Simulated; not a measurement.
# Electronic density of states of RbNO₃

RbNO₃, trigonal, space group R32 (No. 155), with a = 6.160 Å and c = 9.259 Å. Computed with PBEsol (a plane-wave cutoff of 420 eV and 6 × 6 × 6 k-points); the density of states was taken on 10 × 10 × 10 k-points. Zero is the top of the valence band. Much of the empty weight without a curve is what the projection leaves unassigned; part of that should be Rb 4d, which it lacks.

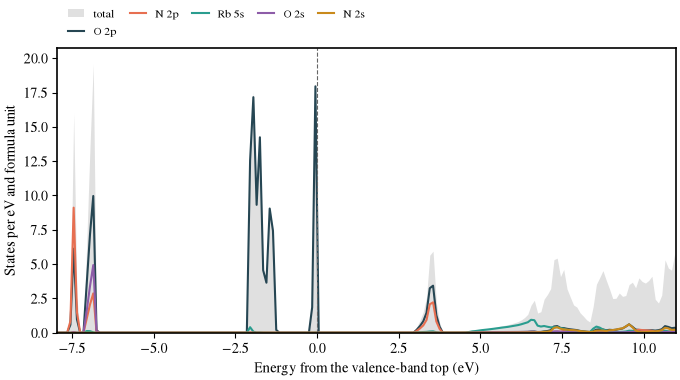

At the top of the valence band, within 1 eV of its edge, the states are O 2p alone. A gap of 3.0 eV follows; the lowest empty states (up to 1.5 eV above the edge) are a mix of O 2p (57 %) and N 2p (37 %). The tallest filled peak in the plot stands near −6.8 eV and is a mix of O 2p (52 %), O 2s (25 %) and N 2p (15 %). The filled states in the plot form three groups, at least 1.1 eV from each other: 2 electrons per formula unit between −0.1 and 0.0 eV (O 2p leads), 8 electrons per formula unit between −2.0 and −1.2 eV (O 2p leads) and 6 electrons per formula unit between −7.5 and −6.7 eV (O 2p leads).

PBEsol as a rule gives too small a gap. Whether RbNO₃ takes this structure at room conditions isn't tested here.

Run time: 22 s on 2 threads of Arm Neoverse V2, shared host (SCF, bands and DOS, PBEsol, RbNO3, 5 atoms, k-mesh 6×6×6, cutoff 420 eV, dense mesh 10×10×10).
